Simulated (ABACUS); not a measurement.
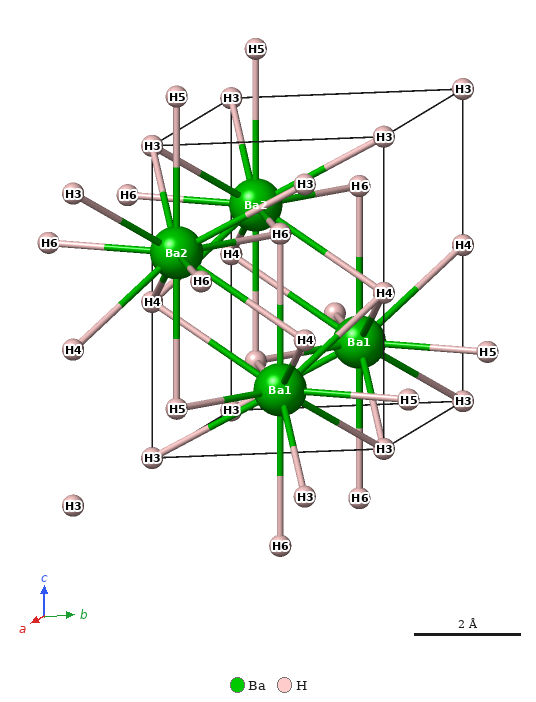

*The structure as given in the input (ball-and-stick view of the cell of the calculation, repeated 2 × 1 × 1, seen slightly off an axis; bonded neighbours outside the cell are drawn too; atoms are numbered from 1 in the order of the input). An atom can appear more than once, as a periodic image.*

BaH$_{2}$: band-structure run (part 1 of 2)

- system: BaH$_{2}$ (P6₃/mmc, 6 atoms in the cell)
- method: Kohn-Sham DFT of a periodic cell, PBEsol, GBRV ultrasoft 1.5 PBE, no spin polarisation (ABACUS 3.10.1)

The structure derives from a Materials Project entry. It belongs to a series of runs on one base structure; here: bands on the converged density.

## What the program printed
```
ABACUS v3.10.1

               Atomic-orbital Based Ab-initio Computation at UStc

 ------------------------------------------------------------------------------------

 READING GENERAL INFORMATION
                           global_out_dir = OUT.BaH2/
                           global_in_card = INPUT
                               pseudo_dir = ./
                              orbital_dir =
                                    DSIZE = 4
                                    GSIZE = 1

 READING UNITCELL INFORMATION
                                    ntype = 2
                  lattice constant (Bohr) = 1.88973
              lattice constant (Angstrom) = 1

 READING ATOM TYPE 1
                               atom label = Ba
                      L=0, number of zeta = 1
                      L=1, number of zeta = 1
                      L=2, number of zeta = 1
             number of atom for this type = 2

 READING ATOM TYPE 2
                               atom label = H
                      L=0, number of zeta = 1
                      L=1, number of zeta = 1
                      L=2, number of zeta = 1
             number of atom for this type = 4

                        TOTAL ATOM NUMBER = 6
DIRECT COORDINATES
    atom                   x                   y                   z     mag                  vx                  vy                  vz
taud_Ba1            0.3333333333        0.6666666667        0.2500000000  0.0000        0.0000000000        0.0000000000        0.0000000000
taud_Ba2            0.6666666667        0.3333333333        0.7500000000  0.0000        0.0000000000        0.0000000000        0.0000000000
taud_H1            0.0000000000        0.0000000000        0.0000000000  0.0000        0.0000000000        0.0000000000        0.0000000000
taud_H2            0.0000000000        0.0000000000        0.5000000000  0.0000        0.0000000000        0.0000000000        0.0000000000
taud_H3            0.6666666667        0.3333333333        0.2500000000  0.0000        0.0000000000        0.0000000000        0.0000000000
taud_H4            0.3333333333        0.6666666667        0.7500000000  0.0000        0.0000000000        0.0000000000        0.0000000000

                          Volume (Bohr^3) = 704.574
                             Volume (A^3) = 104.407

 Lattice vectors: (Cartesian coordinate: in unit of a_0)
             +4.46203                  +0                  +0
             -2.23101            +3.86423                  +0
                   +0                  +0            +6.05529
 Reciprocal vectors: (Cartesian coordinate: in unit of 2 pi/a_0)
            +0.224113           +0.129392                  -0
                   -0           +0.258784                  -0
                   +0                  -0           +0.165145
 The esolver type has been set to : ksdft_pw

                PAO radial cut off (Bohr) = 10

 Read in pseudopotential file is ba_pbe_v1.uspp.F.UPF
                     pseudopotential type = US
          exchange-correlation functional = PBE
                 nonlocal core correction = 1
                        valence electrons = 10
                                     lmax = 3
                           number of zeta = 5
                     number of projectors = 7
                           L of projector = 0
                           L of projector = 0
                           L of projector = 1
                           L of projector = 1
                           L of projector = 2
                           L of projector = 2
                           L of projector = 3
 XC functional updated to : pbesol
          exchange-correlation functional = PBESOL
                PAO radial cut off (Bohr) = 10

 Read in pseudopotential file is h_pbe_v1.4.uspp.F.UPF
                     pseudopotential type = US
          exchange-correlation functional = PBE
                 nonlocal core correction = 0
                        valence electrons = 1
                                     lmax = 0
                           number of zeta = 1
                     number of projectors = 2
                           L of projector = 0
                           L of projector = 0
 XC functional updated to : pbesol
          exchange-correlation functional = PBESOL
     initial pseudo atomic orbital number = 30

 SETUP THE ELECTRONS NUMBER
            electron number of element Ba = 10
      total electron number of element Ba = 20
             electron number of element H = 1
       total electron number of element H = 4
            AUTOSET number of electrons:  = 24
                           occupied bands = 12
                                   NBANDS = 22
                                   NLOCAL = 54

%%%%%%%%%%%%%%%%%%%%%%%%%%%%%%%%%%%%%%%%%%%%%%%%%%%%%%%%%%%%%%%%%%%%%%%%%%%%%%%%%%%%%%%%%%%%%%%%%%%%%%%%%%
 Warning: the number of valence electrons in pseudopotential > 2 for Ba: [Xe] 6s2
 Pseudopotentials with additional electrons can yield (more) accurate outcomes, but may be less efficient.
 If you're confident that your chosen pseudopotential is appropriate, you can safely ignore this warning.
%%%%%%%%%%%%%%%%%%%%%%%%%%%%%%%%%%%%%%%%%%%%%%%%%%%%%%%%%%%%%%%%%%%%%%%%%%%%%%%%%%%%%%%%%%%%%%%%%%%%%%%%%%

 SETUP THE PLANE WAVE BASIS
 energy cutoff for charge/potential (unit:Ry) = 160
            fft grid for charge/potential = [ 36, 36, 48 ]
                        fft grid division = [ 1, 1, 1 ]
        big fft grid for charge/potential = [ 50, 50, 72 ]
                                     nbxx = 180000
                                     nrxx = 62208

 SETUP PLANE WAVES FOR CHARGE/POTENTIAL
                    number of plane waves = 24131
                         number of sticks = 769

 PARALLEL PW FOR CHARGE/POTENTIAL
     PROC   COLUMNS(POT)             PW
        1            769          24131
 --------------- sum -------------------
        1            769          24131
                            number of |g| = 1177
                                  max |g| = 14.4724
                                  min |g| = 0

 energy cutoff for dense charge/potential (unit:Ry) = 320
      fft grid for dense charge/potential = [ 50, 50, 72 ]
                                     nrxx = 180000

 SETUP PLANE WAVES FOR dense CHARGE/POTENTIAL
                    number of plane waves = 68117
                         number of sticks = 1561

 PARALLEL PW FOR dense CHARGE/POTENTIAL
     PROC   COLUMNS(POT)             PW
        1           1561          68117
 --------------- sum -------------------
        1           1561          68117
                            number of |g| = 3009
                                  max |g| = 28.9307
                                  min |g| = 0

----------- Double Check Mixing Parameters Begin ------------
mixing_type: broyden
mixing_beta: 0.7
mixing_gg0: 1
mixing_gg0_min: 0.1
mixing_ndim: 8
----------- Double Check Mixing Parameters End ------------

 SETUP K-POINTS
                                    nspin = 1
                                   nkstot = 57
K-POINTS DIRECT COORDINATES
 KPOINTS    DIRECT_X    DIRECT_Y    DIRECT_Z  WEIGHT
       1  0.00000000  0.00000000  0.00000000  1.0000
       2  0.08333333  0.00000000  0.00000000  1.0000
       3  0.16666667  0.00000000  0.00000000  1.0000
       4  0.25000000  0.00000000  0.00000000  1.0000
       5  0.33333333  0.00000000  0.00000000  1.0000
       6  0.41666667  0.00000000  0.00000000  1.0000
       7  0.50000000  0.00000000  0.00000000  1.0000
       8  0.47222222  0.05555555  0.00000000  1.0000
       9  0.44444444  0.11111111  0.00000000  1.0000
      10  0.41666666  0.16666666  0.00000000  1.0000
      11  0.38888889  0.22222222  0.00000000  1.0000
      12  0.36111111  0.27777778  0.00000000  1.0000
      13  0.33333333  0.33333333  0.00000000  1.0000
      14  0.27777778  0.27777778  0.00000000  1.0000
      15  0.22222222  0.22222222  0.00000000  1.0000
      16  0.16666666  0.16666666  0.00000000  1.0000
      17  0.11111111  0.11111111  0.00000000  1.0000
      18  0.05555555  0.05555555  0.00000000  1.0000
      19  0.00000000  0.00000000  0.00000000  1.0000
      20  0.00000000  0.00000000  0.08333333  1.0000
      21  0.00000000  0.00000000  0.16666667  1.0000
      22  0.00000000  0.00000000  0.25000000  1.0000
      23  0.00000000  0.00000000  0.33333333  1.0000
      24  0.00000000  0.00000000  0.41666667  1.0000
      25  0.00000000  0.00000000  0.50000000  1.0000
      26  0.08333333  0.00000000  0.50000000  1.0000
      27  0.16666667  0.00000000  0.50000000  1.0000
      28  0.25000000  0.00000000  0.50000000  1.0000
      29  0.33333333  0.00000000  0.50000000  1.0000
      30  0.41666667  0.00000000  0.50000000  1.0000
[... 27 further k points ...]

           k-point number in this process = 15
       minimum distributed K point number = 14

[... K-POINTS CARTESIAN COORDINATES: 15 rows ...]

[... K-POINTS DIRECT COORDINATES: 15 rows ...]

 SETUP PLANE WAVES FOR WAVE FUNCTIONS
     energy cutoff for wavefunc (unit:Ry) = 40
              fft grid for wave functions = [ 36, 36, 48 ]
                    number of plane waves = 3763
                         number of sticks = 223

 PARALLEL PW FOR WAVE FUNCTIONS
     PROC   COLUMNS(POT)             PW
        1            223           3763
 --------------- sum -------------------
        1            223           3763

 SETUP NONLOCAL PSEUDOPOTENTIALS IN PLANE WAVE BASIS
 Ba non-local projectors:
 projector 1 L=0
 projector 2 L=0
 projector 3 L=1
 projector 4 L=1
 projector 5 L=2
 projector 6 L=2
 projector 7 L=3
 H non-local projectors:
 projector 1 L=0
 projector 2 L=0
      TOTAL NUMBER OF NONLOCAL PROJECTORS = 58

 Init Non-Local PseudoPotential table :
 Init Non-Local-Pseudopotential done.

                                     npwx = 3077

 Make real space PAO into reciprocal space.
       max mesh points in Pseudopotential = 729
     dq(describe PAO in reciprocal space) = 0.01
                                    max q = 763

 number of pseudo atomic orbitals for Ba is 5
WARNING: norm of atomic wavefunction # 3 of atomic type Ba is 0.997957, renormalized
WARNING: norm of atomic wavefunction # 4 of atomic type Ba is 0.996243, renormalized
WARNING: norm of atomic wavefunction # 5 of atomic type Ba is 0.96131, renormalized

 number of pseudo atomic orbitals for H is 1
WARNING: norm of atomic wavefunction # 1 of atomic type H is 0.999996, renormalized

 -------------------------------------------
 NONSELF-CONSISTENT
 -------------------------------------------
                                 init_chg = file
 try to read charge from file
 Read in the charge density: OUT.BaH2//BaH2-CHARGE-DENSITY.restart
```

Hardware: a run of the ABACUS calculation behind this (6 atoms in its input, one SCF iteration) on 4 MPI ranks of Intel Xeon at 2.5 GHz (Skylake/Cascade Lake). Launch command: `OMP_NUM_THREADS=1 mpirun -np 4 abacus > log`.
